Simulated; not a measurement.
# Formation energy of Ag_Ca in CaF₂

Ag on a Ca site (Ag_Ca) in CaF₂ (Fm3̄m), in a supercell of 81 atoms, by PBEsol. Formation energies are given with chemical potentials of the pure elements. For Ca that is the Ca-rich limit. Other conditions shift all charge states alike, by an amount that depends on the compounds of Ag too. Each straight piece belongs to one charge state, whose charge is the slope; dots mark the transition levels.

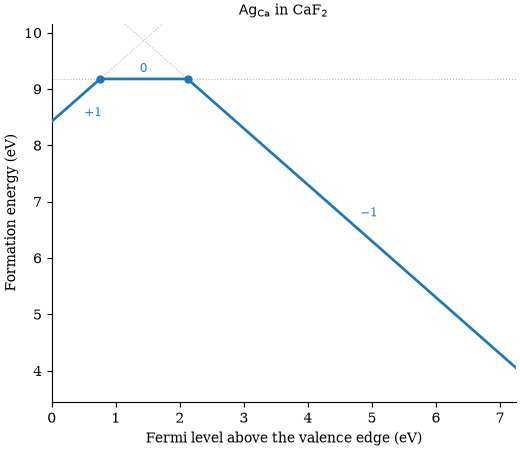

**Which charge state is the lowest with the Fermi level 5.8 eV above the valence edge, and what does the defect cost there?** −1, at 5.50 eV.

**Where is the level ε(+1/0)?** 0.75 eV above the valence edge, which is 6.49 eV below the conduction edge.

**Does it act as a donor or an acceptor when the Fermi level is in the middle of the gap?** As an acceptor: it is negatively charged.

Charge states from +1 to −1 were run. The corrections for finite cell size reach 0.24 eV. The gap of 7.25 eV is that of PBEsol, which is as a rule too small; with a hybrid functional levels can move by an eV or more too. The chemical potential of Ag is that of the pure element; where a compound with the host's elements holds it more firmly, the true limit is lower, which raises all these energies alike and leaves the levels alone.

Unless a measurement is named, the values are calculated.

Wall times in the study that this comes from, which may hold more runs than are used here, all on 8 threads of Arm Neoverse V2, shared host:

| run | level | formula | atoms | charge | k-mesh | cutoff | runs | wall time |
| --- | --- | --- | --- | --- | --- | --- | --- | --- |
| relaxation of atoms | PBEsol | Ca26AgF54 | 81 | -1 | 1×1×1 | 420 eV | 1 | 45 s |
| relaxation of atoms | PBEsol, spin-polarised | Ca26AgF54 | 81 | 0 | 1×1×1 | 420 eV | 1 | 3.6 min |
| relaxation of atoms | PBEsol | Ca26AgF54 | 81 | +1 | 1×1×1 | 420 eV | 1 | 1.9 min |
| relaxation of atoms | PBEsol, spin-polarised | Ca26AgF54 | 81 | +1 | 1×1×1 | 420 eV | 1 | 4.3 min |
| relaxation of atoms | PBEsol | CaF2 | 3 in the unit cell | 0 | 1×1×1 | 420 eV | 1 | 13 s |
| SCF and bands | PBEsol | CaF2 | 3 | 0 | 9×9×9 | 420 eV | 2 | 0.72 to 0.75 s each |
| SCF, from a saved state | PBEsol | Ca26AgF54 | 81 | -1 | 2×2×2 | 420 eV | 1 | 65 s |
| SCF, from a saved state | PBEsol, spin-polarised | Ca26AgF54 | 81 | 0 | 2×2×2 | 420 eV | 3 | 3.1 to 4.6 min each |
| SCF and fields at the nuclei, from a saved state | PBEsol, spin-polarised | Ca26AgF54 | 81 | 0 | 2×2×2 | 420 eV | 1 | 2.1 min |
| SCF, from a saved state | PBEsol | Ca26AgF54 | 81 | +1 | 2×2×2 | 420 eV | 1 | 72 s |
| SCF and fields at the nuclei, from a saved state | PBEsol, spin-polarised | Ca26AgF54 | 81 | +1 | 2×2×2 | 420 eV | 1 | 2.6 min |
| SCF | PBEsol | CaF2 | 81 | 0 | 2×2×2 | 420 eV | 1 | 22 s |
| place-levels (post-processing) | PBEsol | Ca26AgF54 | 81 | 0 | – | – | 1 | 0.62 s |

Each time is that of one step. Some steps read the files of earlier runs, which need not all be listed here.
